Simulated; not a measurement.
# V_O (site 1) in Sc2Si2O7 (C2/m), charge +1

Aim: the structure, spin and electronic states of V_O (site 1) in Sc2Si2O7 (C2/m) with charge +1. The model is a cell of 88 host atoms with 1 O taken out.

Calculated with an electronic-structure code; plane-wave PAW DFT, PBEsol; relaxation and single points of a defect supercell at fixed charge in a uniform background.

## (1) Set-up

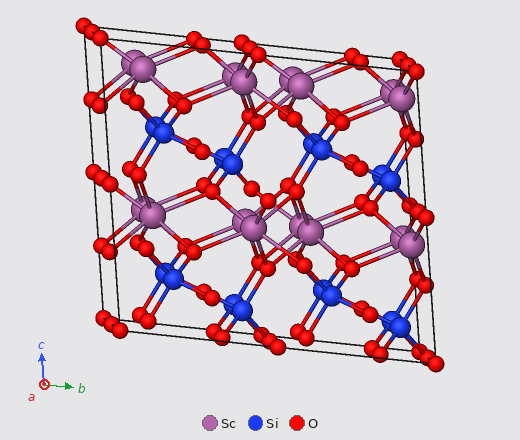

The cell as given, slightly off an axis (scandium purple, silicon blue, oxygen red). Bonds to atoms that aren't drawn are left out. Some periodic images of atoms are drawn too.

The cell holds 87 atoms: 16 Sc, 16 Si and 55 O. Its edges and angles: a = 10.679 Å, b = 10.679 Å, c = 9.390 Å, α = 97.6°, β = 97.6°, γ = 105.3°. It derives from Sc2Si2O7 (space group C2/m). Nearest the centre at fractional (0.539, 0.698, 0.606): Si80 at 1.64 Å, Sc35 at 2.07 Å, Sc78 at 2.17 Å, O27 at 2.56 Å, O85 at 2.63 Å, O86 at 2.69 Å, O83 at 2.70 Å, O87 at 2.74 Å. The cell carries charge +1.

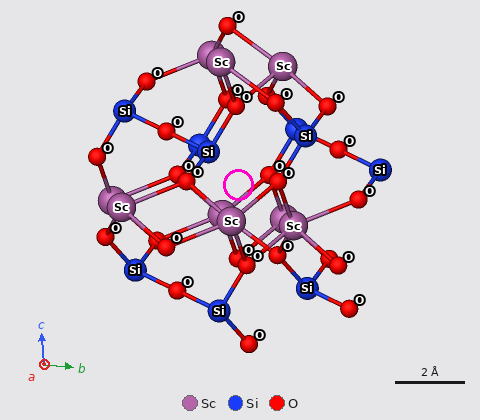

The atoms within 5 Å of the centre. A ring marks the centre wherever it is empty.

Structure file:

```xyz
87
Lattice="6.4794 -8.4892 -0.0015 6.4794 8.4892 -0.0015 -2.0569 0.0000 9.1623" Properties=species:S:1:pos:R:3 pbc="T T T"
Sc    3.2397    1.6168   -0.0007
Sc    3.2397   -1.6168   -0.0007
Si    1.0461    0.0000    1.8655
Si    4.4048    0.0000    2.7142
O     4.1369   -1.3483    3.6095
O     1.3140   -1.3483    0.9702
O     1.3140    1.3483    0.9702
O     4.1369    1.3483    3.6095
O    -0.5142    0.0000    2.2906
O     3.6212    0.0000    1.2753
O     1.8298    0.0000    3.3044
Sc    2.2112    1.6168    4.5804
Sc    2.2112   -1.6168    4.5804
Si    0.0176    0.0000    6.4466
Si    3.3764    0.0000    7.2953
O     3.1085   -1.3483    8.1906
O     0.2855   -1.3483    5.5514
O     0.2855    1.3483    5.5514
O     3.1085    1.3483    8.1906
O    -1.5427    0.0000    6.8717
O     2.5927    0.0000    5.8564
O     0.8013    0.0000    7.8855
Sc    6.4794    5.8614   -0.0015
Sc    6.4794    2.6279   -0.0015
Si    4.2858    4.2446    1.8647
Si    7.6445    4.2446    2.7135
O     7.3766    2.8964    3.6087
O     4.5537    2.8964    0.9695
O     4.5537    5.5929    0.9695
O     7.3766    5.5929    3.6087
O     2.7255    4.2446    2.2898
O     6.8609    4.2446    1.2745
O     5.0695    4.2446    3.3036
Sc    5.4509    5.8614    4.5797
Sc    5.4509    2.6279    4.5797
Si    3.2573    4.2446    6.4459
Si    6.6161    4.2446    7.2946
O     6.3482    2.8964    8.1899
O     3.5252    2.8964    5.5506
O     3.5252    5.5929    5.5506
O     6.3482    5.5929    8.1899
O     1.6970    4.2446    6.8710
O     5.8324    4.2446    5.8557
O     4.0410    4.2446    7.8848
Sc    6.4794   -2.6279   -0.0015
Sc    6.4794   -5.8614   -0.0015
Si    4.2858   -4.2446    1.8647
Si    7.6445   -4.2446    2.7135
O     7.3766   -5.5929    3.6087
O     4.5537   -5.5929    0.9695
O     4.5537   -2.8964    0.9695
O     7.3766   -2.8964    3.6087
O     2.7255   -4.2446    2.2898
O     6.8609   -4.2446    1.2745
O     5.0695   -4.2446    3.3036
Sc    5.4509   -2.6279    4.5797
Sc    5.4509   -5.8614    4.5797
Si    3.2573   -4.2446    6.4459
Si    6.6161   -4.2446    7.2946
O     6.3482   -5.5929    8.1899
O     3.5252   -5.5929    5.5506
O     3.5252   -2.8964    5.5506
O     6.3482   -2.8964    8.1899
O     1.6970   -4.2446    6.8710
O     5.8324   -4.2446    5.8557
O     4.0410   -4.2446    7.8848
Sc    9.7191    1.6168   -0.0022
Sc    9.7191   -1.6168   -0.0022
Si    7.5255    0.0000    1.8640
Si   10.8842    0.0000    2.7127
O    10.6164   -1.3483    3.6080
O     7.7934   -1.3483    0.9687
O     7.7934    1.3483    0.9687
O    10.6164    1.3483    3.6080
O     5.9652    0.0000    2.2891
O    10.1006    0.0000    1.2738
O     8.3092    0.0000    3.3029
Sc    8.6906    1.6168    4.5789
Sc    8.6906   -1.6168    4.5789
Si    6.4970    0.0000    6.4451
Si    9.8558    0.0000    7.2939
O     9.5879   -1.3483    8.1891
O     6.7649   -1.3483    5.5499
O     9.5879    1.3483    8.1891
O     4.9367    0.0000    6.8702
O     9.0721    0.0000    5.8550
O     7.2807    0.0000    7.8841
```

The host's dielectric constants go in as inputs: principal values (3.42, 3.63, 3.74) for the electrons alone, principal values (9.15, 10.01, 12.25) with the ions, computed on the host (DFPT, PBEsol).

The cell's shortest repeat is 9.4 Å.

Spin is on, and the cell's moment is fixed at 1 μB.

## (2) Relaxation, PBEsol

Each atom starts 0.03 Å or so off its site in a random direction. Forces are taken at the zone centre alone. The cell holds 1 electron fewer than the neutral one, with a uniform background that keeps it neutral on the whole. The electron count is odd, so at least one spin is unpaired; this run locks the moment at 1 μB.

File qp1_M1.relax/input.yaml:

```yaml
crystal:
  lattice:
    - [3.23970323, -4.24461095, -0.00073811]
    - [3.23970323, 4.24461095, -0.00073811]
    - [-1.02847496, 0.0, 4.58114321]
  atoms:
    - { symbol: Sc, position: [0.30955155, 0.69044845, 0.0] }
    - { symbol: Sc, position: [0.69044845, 0.30955155, 0.0] }
    - { symbol: Si, position: [0.22609823, 0.22609823, 0.40727972] }
    - { symbol: Si, position: [0.77390177, 0.77390177, 0.59272028] }
    - { symbol: O, position: [0.92239683, 0.60475754, 0.78813992] }
    - { symbol: O, position: [0.39524246, 0.07760317, 0.21186008] }
    - { symbol: O, position: [0.07760317, 0.39524246, 0.21186008] }
    - { symbol: O, position: [0.60475754, 0.92239683, 0.78813992] }
    - { symbol: O, position: [0.0, 0.0, 0.5] }
    - { symbol: O, position: [0.60309076, 0.60309076, 0.27857104] }
    - { symbol: O, position: [0.39690924, 0.39690924, 0.72142896] }
  supercell: [2, 2, 2]
  defects: [{ vacancy: 83 }]
total_charge: 1
basis:
  ecutwfc: 420
  xc_grid: 2
hamiltonian:
  xc: pbesol
kpoints:
  mp_grid: { grid: [1, 1, 1] }
magnetization:
  spin_polarized: true
  initial_magnetization: 1
  spin_locking: { lock_magnetization: hard }
scf:
  occupations: { method: fixed }
  max_iter: 100
output:
  forces: true
  charged_corrections:
    epsilon: [[3.73, 0.0, 0.05], [0.0, 3.63, 0.0], [0.05, 0.0, 3.43]]
    static_epsilon: [[12.14, 0.0, -0.56], [0.0, 10.01, 0.0], [-0.56, 0.0, 9.26]]
relax:
  f_tol: 0.02
  max_steps: 80
  random_displacement: { amplitude: 0.03, seed: 1105 }
checkpoint:
  write: "../qp1_M1.relax.run"
  compress: false
  write_wavefunctions: true
  write_every: 100000
```

On the command line:

```bash
$ dft run input.yaml --threads 4 --pin off --max-ram 6594MiB --backend cpu --events-out ev --progress --plain --runs-dir out
```

Numbers of over 12 decimals in the logs are rounded to 6 here.

Output:

```text
[... repeated set-up lines and file paths are left out, and long positions are rounded to six places ...]
Engine: dft, aarch64-unknown-linux-gnu
Pseudopotentials: kind: paw
Pseudopotential: Sc, paw, valence charge 11, recommended cutoff 420 eV (normal), Sc.paw
Pseudopotential: Si, paw, valence charge 4, recommended cutoff 420 eV (normal), Si.paw
Pseudopotential: O, paw, valence charge 6, recommended cutoff 420 eV (normal), O.paw
Functional definition: PBEsol
  exchange = pbesol_x
  correlation = pbesol_c
Crystal: 87 atoms, lattice volume = 1007.894 Å³
Basis set: ecut = 420 eV, 19713 PW (Γ), exchange–correlation on 144×144×128 points (8 copies of the dense FFT grid, shifted against one another)
Bands: 372, of which v1, the nominal top of the filled ones, is band 285 counted from 1 (284 counted from 0)
Symmetry: 1 space group operations
k-points: 1
Non-local potential: Sc, projectors of the file, l = 0: 3, l = 1: 2, l = 2: 3, l = 3: 1
Non-local potential: Si, projectors of the file, l = 0: 2, l = 1: 2, l = 2: 2
Non-local potential: O, projectors of the file, l = 0: 2, l = 1: 2, l = 2: 1
PAW form: soft (Blöchl's): semilocal exchange-correlation on the pseudo side does not see the compensation charge
PAW frozen core: Sc, regenerated for the run's functional, and the local potential with it (the file was generated under x = pbe(κ = 0.804, μ = 0.219515), c = pbe(β = 0.066725))
PAW frozen core: Si, regenerated for the run's functional, and the local potential with it (the file was generated under x = pbe(κ = 0.804, μ = 0.219515), c = pbe(β = 0.066725))
PAW frozen core: O, regenerated for the run's functional, and the local potential with it (the file was generated under x = pbe(κ = 0.804, μ = 0.219515), c = pbe(β = 0.066725))
PAW one-centre angular grid: Sc, 590 points (default); XC on 64 Gauss nodes
PAW one-centre angular grid: Si, 110 points (default); XC on 64 Gauss nodes
PAW one-centre angular grid: O, 110 points (default); XC on 64 Gauss nodes
Initial density: superposition of atomic densities (chi_scale 0.1, normalization cell, long waves kept (reshape's long-wave potential 0.22 eV rms))
Starting moments: Σ|m| = 1 μB on 87 of 87 sites
Initial wavefunctions: pseudopotential atomic-orbital guess
Functional: x = pbesol(κ = 0.804, μ = 0.123457), c = pbesol(β = 0.046)
SCF iter   1: F=—  HF=-74748.971060 eV  |F-HF|=—  |Δ(HF+E_count)|=         —  Δρ=4.26e-2 (↑4.20e-2 ↓4.26e-2)  dr2=1.04e2  dr2_m=8.67e-2  M=1.000 μB ∫|m|=1.050 μB  β_m=0.30  ethr=3.10e-3  ⟨swp⟩=4.0  Hψ=2242  notcnv=0  defer=166
preconditioner: auto → Resta (q_TF=auto, 2.480 Å⁻¹)  ε∞=5.8  [insulator: Δε(μ)=1.164 eV  Ē_g=11.225 eV  n_scr=258 (ndim 8)  ℏωp=24.6 eV  f_vac=0.000  ε∞_Penn≈5.8]
spin=Collinear: Resta preconditioning applied to the charge; magnetization (m = ρ↑ − ρ↓) channel mixes plain (no charge-response kernel on spin).
SCF iter   2: F=—  HF=-74730.206297 eV  |F-HF|=—  |Δ(HF+E_count)|=    1.88e1  Δρ=2.74e-2 (↑2.68e-2 ↓2.74e-2)  dr2=4.58e1  dr2_m=5.57e-2  M=1.000 μB ∫|m|=1.043 μB  β_m=0.55  ethr=3.10e-3  ⟨swp⟩=3.0  Hψ=1105  notcnv=0  defer=169
SCF iter   3: F=—  HF=-74717.929309 eV  |F-HF|=—  |Δ(HF+E_count)|=    1.23e1  Δρ=7.77e-3 (↑7.75e-3 ↓7.77e-3)  dr2=2.94e0  dr2_m=5.17e-3  M=1.000 μB ∫|m|=1.056 μB  β_m=0.64  ethr=3.10e-3  ⟨swp⟩=4.0  Hψ=1506  notcnv=0  defer=168
SCF iter   4: F=—  HF=-74717.638832 eV  |F-HF|=—  |Δ(HF+E_count)|=   2.90e-1  Δρ=3.08e-3 (↑3.08e-3 ↓3.04e-3)  dr2=3.99e-1  dr2_m=3.90e-4  M=1.000 μB ∫|m|=1.041 μB  β_m=0.73  ethr=5.17e-4  ⟨swp⟩=3.0  Hψ=1101  notcnv=0  defer=170
SCF iter   5: F=—  HF=-74717.661284 eV  |F-HF|=—  |Δ(HF+E_count)|=   2.25e-2  Δρ=1.13e-3 (↑1.13e-3 ↓1.13e-3)  dr2=7.34e-2  dr2_m=4.87e-5  M=1.000 μB ∫|m|=1.041 μB  β_m=0.81  ethr=7.02e-5  ⟨swp⟩=2.0  Hψ=908  notcnv=0  defer=171
SCF iter   6: F=—  HF=-74717.678940 eV  |F-HF|=—  |Δ(HF+E_count)|=   1.77e-2  Δρ=7.41e-4 (↑7.36e-4 ↓7.41e-4)  dr2=1.88e-2  dr2_m=1.73e-5  M=1.000 μB ∫|m|=1.039 μB  β_m=0.75  ethr=1.29e-5  ⟨swp⟩=3.0  Hψ=1015  notcnv=0  defer=171
SCF iter   7: F=—  HF=-74717.680272 eV  |F-HF|=—  |Δ(HF+E_count)|=   1.33e-3  Δρ=1.98e-4 (↑1.98e-4 ↓1.89e-4)  dr2=1.33e-3  dr2_m=1.23e-5  M=1.000 μB ∫|m|=1.039 μB  β_m=0.80  ethr=3.30e-6  ⟨swp⟩=2.0  Hψ=1023  notcnv=0  defer=171
SCF iter   8: F=—  HF=-74717.682861 eV  |F-HF|=—  |Δ(HF+E_count)|=   2.59e-3  Δρ=7.58e-5 (↑7.55e-5 ↓7.58e-5)  dr2=2.05e-4  dr2_m=3.92e-7  M=1.000 μB ∫|m|=1.039 μB  β_m=0.79  ethr=2.33e-7  ⟨swp⟩=2.0  Hψ=1317  notcnv=0  defer=171
SCF iter   9: F=—  HF=-74717.682956 eV  |F-HF|=—  |Δ(HF+E_count)|=   9.48e-5  Δρ=3.08e-5 (↑3.04e-5 ↓3.08e-5)  dr2=3.14e-5  dr2_m=6.47e-8  M=1.000 μB ∫|m|=1.039 μB  β_m=0.78  ethr=3.60e-8  ⟨swp⟩=2.0  Hψ=1152  notcnv=0  defer=171
SCF iter  10: F=-74717.682967 eV  HF=-74717.682967 eV  |F-HF|=6.92e-7  |Δ(HF+E_count)|=   1.14e-5  Δρ=1.39e-5 (↑1.37e-5 ↓1.39e-5)  dr2=6.55e-6  dr2_m=1.52e-8  M=1.000 μB ∫|m|=1.039 μB  ethr=1.76e-9  ⟨swp⟩=4.0  Hψ=2091  notcnv=0
SCF 1 converged in 10 iterations: F = -74717.682967 eV  dr2 = 6.55e-6
  greatest PAW one-centre occupation: 0.998 electrons in one spin orbital (limit 2), on the Sc atom at site 1 (counted from 0), in its partial waves of l = 0
relax step   1: F+E_penalty+E_count = -74717.68296664 eV  Δ(F+E_penalty+E_count) = +0.000e0 eV  max|allowed force component| = 2.383e0 eV/Å  Δτ_max = 0.0000 Å  (10 SCF iters, dr2 threshold 1.00e-5 eV, accepted)
[... the SCF cycles and remarks between the steps are left out from here to the last step ...]
relax step   2: F+E_penalty+E_count = -74718.80391501 eV  Δ(F+E_penalty+E_count) = -1.121e0 eV  max|allowed force component| = 1.297e0 eV/Å  Δτ_max = 0.1601 Å  (6 SCF iters, dr2 threshold 1.00e-4 eV, accepted)
relax step   3: F+E_penalty+E_count = -74719.16939671 eV  Δ(F+E_penalty+E_count) = -3.655e-1 eV  max|allowed force component| = 2.350e-1 eV/Å  Δτ_max = 0.2000 Å  (6 SCF iters, dr2 threshold 1.00e-4 eV, accepted)
relax step   4: F+E_penalty+E_count = -74719.20439042 eV  Δ(F+E_penalty+E_count) = -3.499e-2 eV  max|allowed force component| = 1.851e-1 eV/Å  Δτ_max = 0.0681 Å  (7 SCF iters, dr2 threshold 3.45e-6 eV, accepted)
relax step   5: F+E_penalty+E_count = -74719.21217633 eV  Δ(F+E_penalty+E_count) = -7.786e-3 eV  max|allowed force component| = 4.142e-2 eV/Å  Δτ_max = 0.0167 Å  (6 SCF iters, dr2 threshold 2.14e-6 eV, accepted)
SCF iter   1: F=—  HF=-74719.210916 eV  |F-HF|=—  |Δ(HF+E_count)|=         —  Δρ=1.51e-4 (↑1.44e-4 ↓1.51e-4)  dr2=6.40e-4  dr2_m=1.09e-5  M=1.000 μB ∫|m|=1.033 μB  β_m=0.30  ethr=1.12e-6  ⟨swp⟩=5.0  Hψ=1353  notcnv=0  defer=171
SCF iter   2: F=—  HF=-74719.210843 eV  |F-HF|=—  |Δ(HF+E_count)|=   7.30e-5  Δρ=1.07e-4 (↑1.02e-4 ↓1.07e-4)  dr2=3.29e-4  dr2_m=5.86e-6  M=1.000 μB ∫|m|=1.033 μB  β_m=0.65  ethr=1.13e-7  ⟨swp⟩=1.5  Hψ=761  notcnv=0  defer=167
SCF iter   3: F=—  HF=-74719.210783 eV  |F-HF|=—  |Δ(HF+E_count)|=   5.93e-5  Δρ=2.58e-5 (↑2.51e-5 ↓2.58e-5)  dr2=2.25e-5  dr2_m=1.01e-7  M=1.000 μB ∫|m|=1.033 μB  β_m=0.61  ethr=5.79e-8  ⟨swp⟩=2.0  Hψ=1115  notcnv=0  defer=167
SCF iter   4: F=—  HF=-74719.212664 eV  |F-HF|=—  |Δ(HF+E_count)|=   1.88e-3  Δρ=8.67e-6 (↑8.55e-6 ↓8.67e-6)  dr2=2.35e-6  dr2_m=1.22e-8  M=1.000 μB ∫|m|=1.033 μB  β_m=0.75  ethr=3.95e-9  ⟨swp⟩=2.0  Hψ=1000  notcnv=0  defer=167
SCF iter   5: F=—  HF=-74719.212664 eV  |F-HF|=—  |Δ(HF+E_count)|=   2.80e-7  Δρ=2.94e-6 (↑2.91e-6 ↓2.94e-6)  dr2=3.79e-7  dr2_m=7.76e-10  M=1.000 μB ∫|m|=1.033 μB  β_m=0.76  ethr=4.13e-10  ⟨swp⟩=2.0  Hψ=1015  notcnv=0  defer=167
SCF iter   6: F=-74719.212664 eV  HF=-74719.212664 eV  |F-HF|=1.98e-9  |Δ(HF+E_count)|=   5.26e-8  Δρ=1.35e-6 (↑1.30e-6 ↓1.35e-6)  dr2=6.04e-8  dr2_m=2.34e-10  M=1.000 μB ∫|m|=1.033 μB  ethr=1.76e-11  ⟨swp⟩=4.0  Hψ=1812  notcnv=0
SCF 6 converged in 6 iterations: F = -74719.212664 eV  dr2 = 6.04e-8
relax step   6: F+E_penalty+E_count = -74719.21266392 eV  Δ(F+E_penalty+E_count) = -4.876e-4 eV  max|allowed force component| = 1.334e-2 eV/Å  Δτ_max = 0.0088 Å  (6 SCF iters, accepted)
NSCF: frozen V_eff on 1 k-points
the band table was solved once a step of the walk had ended and its energy, with any forces and stress, was formed, with the checks that follow a solve (3167 applications of the Hamiltonian). They found nothing against the state; [...]
SCF converged after 6 iterations
Stability checked in part: among states of this total moment the steps that led to this state did not find it unstable. No probe was made; neither looks for a lower state of another moment (fixed_total_moment; see scf.lower_state_search)
Magnetization: 1.0000 μB (285.0000 up, 284.0000 down)
Absolute magnetization: 1.0368 μB (∫|ρ↑−ρ↓|, with the PAW one-centre terms)
Spin contamination: 0.0019 ħ² per cell (⟨S²⟩ above its minimum at these occupations)
Per-site moments (μB) at R_I (Å): [(1.969594490303912e-5, 0.854803), (0.000409714, 0.850309), (1.2156298834242344e-5, 0.667624), [... 84 left out ...]
Free energy (F): -74719.212664 eV
Harris-Foulkes:  -74719.212664 eV  (|F-HF|=1.98e-9)
Internal energy: -74719.212664 eV  (E = F + TS)
E sigma→0 (E₀):  -74719.212664 eV
Fermi energy:    7.629929 (↑ 7.629929, ↓ 6.065165) eV
--- Per-component energies (eV) ---
  E_band       = -3312.478237
  E_kinetic    = 14647.658569
  E_local      = -36231.018498  (includes V_loc(G=0)·N_el)
  E_nonlocal   = 4304.307291
  E_hartree    = 12920.178344
  E_xc         = -6590.264491
  E_vxc        = -8021.690414  (∫ρ·V_xc dr)
  E_paw        = -31279.724708  (= ΣΔE_a)
  E_vpaw       = -3852.235299  (= ΣTr[D̂ρ^β])
  E_aug_tail   = 0.138914  (compensation charges beyond the density's cutoff)
  E_ewald      = -32494.998290
  E_core_change = 4.510206  (= ΣΔE_core)
  E_smearing   = -0.000000  (= −TS)
  E_closure    = 0.000000  (closes the sum)
  E_deformation_potential = 15.982812  (in the stress; not in F)
  Σ components = -74719.212664   (vs F -74719.212664, Δ=0.00e0)
--- Forces (eV/Å), atoms counted from 1 ---
  atom   1  Sc    -0.00056702     0.00013638     0.00309610
  atom   2  Sc     0.00087038    -0.00059113    -0.00098507
  [... 24 atoms left out ...]
  atom  27  O      0.00242133     0.00056844     0.00170844
  [... 7 atoms left out ...]
  atom  35  Sc     0.00391410    -0.00179667    -0.00416275
  [... 7 atoms left out ...]
  atom  43  O      0.00045061    -0.00244947     0.00104082
  [... 33 atoms left out ...]
  atom  77  O     -0.00179278    -0.00188361    -0.00249079
  atom  78  Sc    -0.00164532    -0.00848571    -0.00041851
  [... 1 atom left out ...]
  atom  80  Si    -0.00103183    -0.01333785     0.00359944
  [... 2 atoms left out ...]
  atom  83  O      0.00348624     0.00219409    -0.00598795
  [... 1 atom left out ...]
  atom  85  O      0.00041663     0.00528365    -0.00199269
  atom  86  O      0.00072881     0.00264875    -0.00086902
  atom  87  O      0.00397608     0.00418484     0.00334166
  max |Σ_I F_I| component: 6.70e-5 eV/Å
--- Charged-cell corrections in eV (Makov–Payne, q = +1.000 e, ε = [[12.140, 0.000, -0.560], [0.000, 10.010, 0.000], [-0.560, 0.000, 9.260]]) ---
  F (periodic)     = -74719.212664  (uncorrected; the corrections below are reported, never added to it)
  E_corr1          = +0.197349  (monopole, q²α_M/2ε̄L, of the cell on which ε is isotropic)
  F Makov-Payne    = -74719.015315  (F + E_corr1; no measured alignment; for a localised charge, not one spread in a band: unchecked)
  no potential alignment in this run, which stands beside a crystal: run the host's input off dft write-host-input, and read the two finished runs by dft place-levels (neither reads a slab, a wire or a sheet, whose cell leaves a vacuum)
--- Band table (eV) ---
  k-point 0 ↑: bands = ["-41.3234", "-41.2455", "-41.1269", "-41.0843", [... 364 left out ...] "14.1683", "14.4095", "14.4806", "14.5527"]
  k-point 0 ↓: bands = ["-41.2925", "-41.2333", "-41.1251", "-41.0836", [... 364 left out ...] "14.2084", "14.4805", "14.5445", "14.6429"]
--- Relaxed structure (6 steps of the walk, 6 accepted, 0 SCFs on fresh bases) ---
  F+E_penalty+E_count = -74719.21266392 eV   max|allowed force component| = 1.334e-2 eV/Å
  atoms:
    - { symbol: Sc, position: [0.153323, 0.344263, -0.000870] }
    - { symbol: Sc, position: [0.344846, 0.154587, -0.002009] }
    [... 24 atoms left out ...]
    - { symbol: O, position: [0.462931, 0.795165, 0.406790] }
    [... 7 atoms left out ...]
    - { symbol: Sc, position: [0.330910, 0.648561, 0.495592] }
    [... 7 atoms left out ...]
    - { symbol: O, position: [0.301624, 0.798563, 0.639187] }
    [... 33 atoms left out ...]
    - { symbol: O, position: [0.697218, 0.699723, 0.361908] }
    - { symbol: Sc, position: [0.665296, 0.859001, 0.487723] }
    [... 1 atom left out ...]
    - { symbol: Si, position: [0.615774, 0.614600, 0.706861] }
    [... 2 atoms left out ...]
    - { symbol: O, position: [0.694272, 0.538542, 0.604686] }
    [... 1 atom left out ...]
    - { symbol: O, position: [0.489454, 0.509735, 0.742997] }
    - { symbol: O, position: [0.788075, 0.799727, 0.640390] }
    - { symbol: O, position: [0.698249, 0.697393, 0.864473] }
```

Wall time 93 s (4 threads of Arm Neoverse V2, shared host); peak memory 2.3 GiB.

(Part 1 of 2 ends here.)

[Logs are printed without paths, hosts, clocks, repeated set-up lines and the standing remarks that a program may print on its own settings, such as how far it seeks lower states.]

[Hosts, paths, dates, database ids (printed as entryN), source tags and the programs' standing remarks are cut or masked in the printed files.]

[A defect's name tells the site on which it was built; relaxed atoms can leave that site.]

[For some hosts the program warned that the k-mesh of the response run may be too coarse for force constants and the static dielectric constant; such warnings are not shown here.]
